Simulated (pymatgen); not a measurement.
# CuS: X-ray and neutron lines compared

CuS (space group F4̄3m, No. 216), a = 5.160 Å (computed by DFT). Both patterns were computed from this one structure by kinematic theory, for Cu Kα₁ radiation (1.5406 Å) and neutrons of 2.52 Å (nuclear scattering alone). The axis Q = 4π sin θ/λ doesn’t depend on the wavelength, so lines of the same planes stand at the same place.

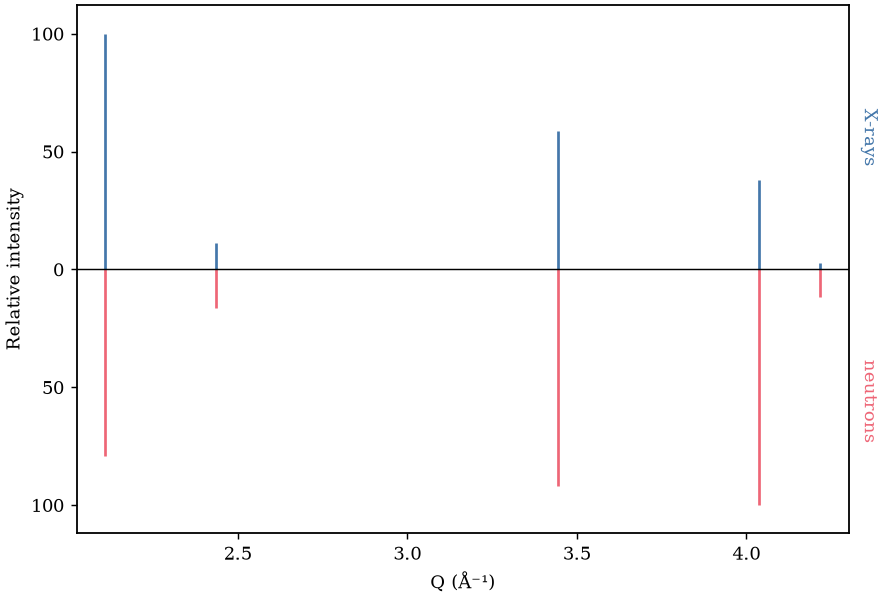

In the range that both cover, (111) (d = 2.979 Å) is the strongest line with X-rays and (311) (d = 1.556 Å) with neutrons. (311) goes from 38 % with X-rays to 100 % with neutrons. X-rays scatter from electrons, so Cu with 29 of them outweighs S with 16, and the atoms' scattering falls off towards high Q. Neutrons scatter from nuclei, without such a fall-off, and with scattering lengths that have nothing to do with the number of electrons: 7.7 fm for Cu and 2.8 fm for S. Both patterns are scaled to their strongest line in the range shown; lines under about 2 % are missing. Whether CuS takes this structure at room conditions isn't tested here.

What the underlying runs cost (pymatgen, CuS), all on 1 thread of Intel Xeon 6975P-C (Granite Rapids), shared host:

| run | wall time |
| --- | --- |
| X-ray powder pattern | 2.4 s |
| neutron powder pattern | 2.6 s |
